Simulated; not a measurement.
# Bands of WSe₂ along high-symmetry lines

Two layers of WSe₂, with a = 3.290 Å in the plane. These bands were calculated with the PBE functional (a plane-wave cutoff of 1290 eV and 12 × 12 × 1 k-points). Dots are the computed points. Zero is the top of the valence band.

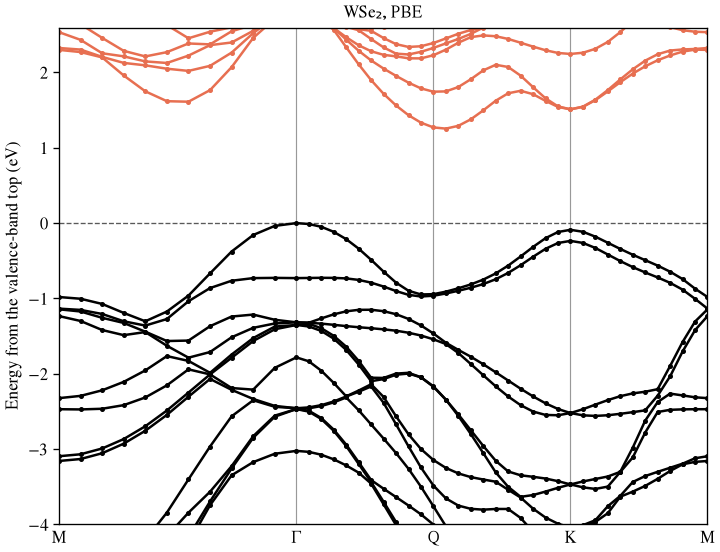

## Read from the plot

1. Where on the path does the valence band peak?
2. Where does the lowest empty state lie?
3. Is the gap on this path direct, and how large is it?

## Answers

1. At Γ.
2. Between Q and K (about 9 % of the way from Q).
3. Indirect, 1.25 eV; the smallest vertical gap is 1.60 eV.

PBE as a rule gives too small a gap, so the measured one is probably larger. Spin–orbit coupling is left out.

Measured cost: 31 s on 4 threads of Arm Neoverse V1, shared host (SCF and bands, PBE+D3(BJ), WSe2, 6 atoms, k-mesh 12×12×1, cutoff 1290 eV).
